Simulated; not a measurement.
# CdSe: electron bands

Cadmoselite (CdSe) in the hexagonal space group P6₃mc, a = 4.300 Å and c = 7.020 Å. The bands below were computed with r²SCAN (a plane-wave cutoff of 500 eV and 9 × 9 × 6 k-points). Dots are the computed points. Zero is the top of the valence band.

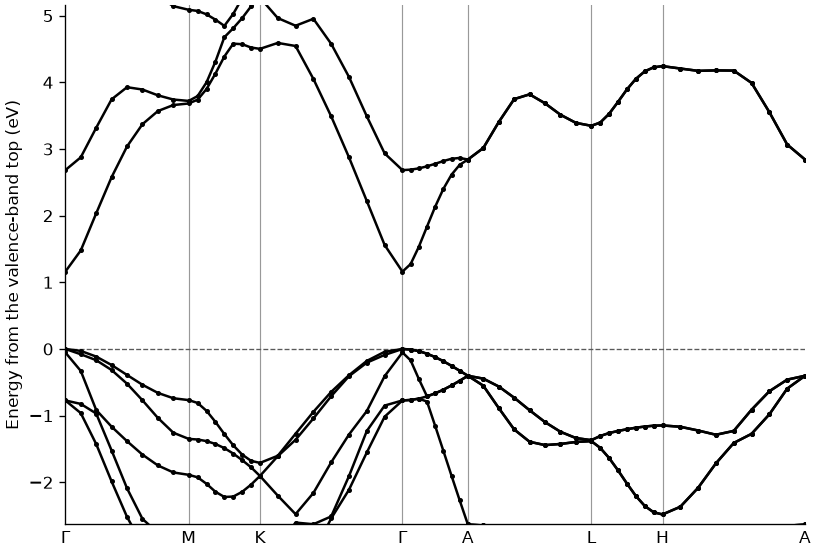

**Where on the path does the valence band peak?** At Γ.

**Where is the bottom of the conduction band?** At Γ.

**Is the gap on this path direct, and how large is it?** Direct, 1.16 eV.

Spin–orbit coupling isn't included.

Run time: 52 s on 4 threads of Arm Neoverse V1, shared host (SCF, dense-mesh levels and bands, from a saved state, r2SCAN, CdSe, 4 atoms, k-mesh 9×9×6, cutoff 500 eV, dense mesh 18×18×8). The earlier runs whose files it reads are not counted.
